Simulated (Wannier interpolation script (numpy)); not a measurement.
# ScAg: spin Hall effect against filling

ScAg, cubic, space group Pm3̄m (No. 221); a = 3.412 Å. Bands with spin–orbit coupling from PBE in Quantum ESPRESSO were turned into Wannier functions on 4 × 4 × 4 k-points and interpolated to 72 × 72 × 72 for the sum, with Fermi occupations at 300 K. In σ^z_xy the upper letter is the direction of the spin, the lower ones those of current and field. The unit, (ħ/e) S/cm, gives half the numbers of ħ/2e. In this cubic crystal one number holds for every such set of perpendicular axes, up to the sign.

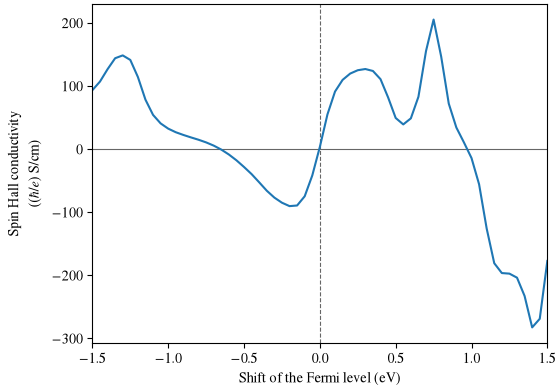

**What spin Hall conductivity does the plot give for the neutral crystal?** 4 (ħ/e) S/cm.

**Does the sign change within the plot, and where?** Yes, at about −0.65, 0 and +0.95 eV.

**Would a small change of filling matter?** Yes: within ±0.1 eV the value runs from −75 to 91 (ħ/e) S/cm.

The curve passes so near zero there that another potential could turn the sign. Small kinks in the curve can come from the finite mesh. The shift moves the filling alone; the bands stay those of the pure crystal. This is the intrinsic part alone; skew scattering and side jump are left out.

Unless a measurement is named, the values are calculated.

Measured cost of this study's runs, whether or not they are used above (PBE, spin-orbit, ScAg, 2 atoms, cutoff 952.4 eV), on shared hosts:

| program | run | k-mesh | hardware | wall time |
| --- | --- | --- | --- | --- |
| Quantum ESPRESSO's pw.x | SCF | 6×6×6 | 2 MPI ranks of Arm Neoverse V2 | 39 s |
| Quantum ESPRESSO's pw.x | states at fixed density | 4×4×4 | 2 MPI ranks of Arm Neoverse V2 | 2.8 min |
| Wannier interpolation script | sums over meshes up to 72×72×72 | 4×4×4 | 2 threads of Arm Neoverse V2 | 44 s |

Each time is that of one step. Some steps read the files of earlier runs, which need not all be listed here.
